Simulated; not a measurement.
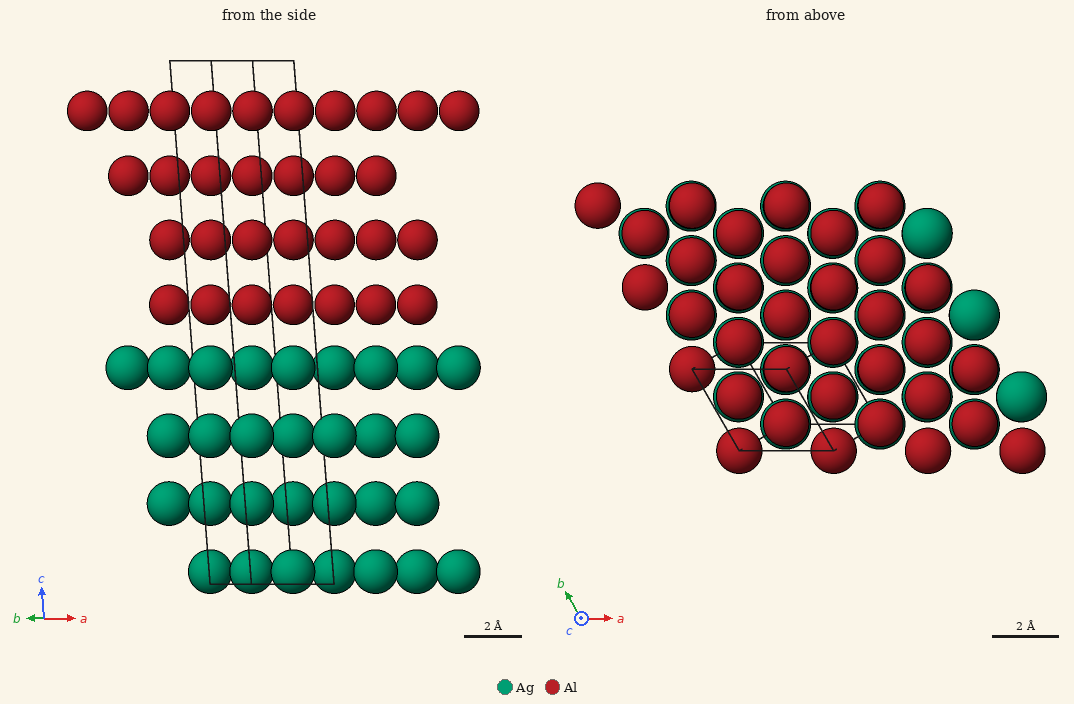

A spheres-only picture of a periodic stack of two materials, seen from the side and from above; the box is the simulation cell in a reduced setting, and 3×3 cells are drawn in the plane (a layer on the cell's face shows at both ends).

Question: What does the stack consist of?

Answer: Ag (1 1 1) (Fm-3m, 4 atoms) and Al (1 1 1) (Fm-3m, 4 atoms).

Question: Give the in-plane cell and the period of the stack.

Answer: The in-plane vectors are 2.90 and 2.90 Å long, those of Ag, to which Al is strained; the stack repeats after 18.4 Å.

The atoms and the stacking vector were relaxed with the program, DFT r2SCAN, scalar-relativistic, plane waves, PAW, the in-plane cell held. The two parents, named as they started, are listed structures, not always the stable forms, and thin layers can change their stacking on relaxation.

Cost: the r2SCAN cell relaxation behind this (8 atoms in its input) took 1.7 min (wall time) on 2 threads of Intel Xeon Platinum 8488C (Sapphire Rapids), with a peak memory of 1.3 GiB. The host was shared with other jobs. The program was a development build.
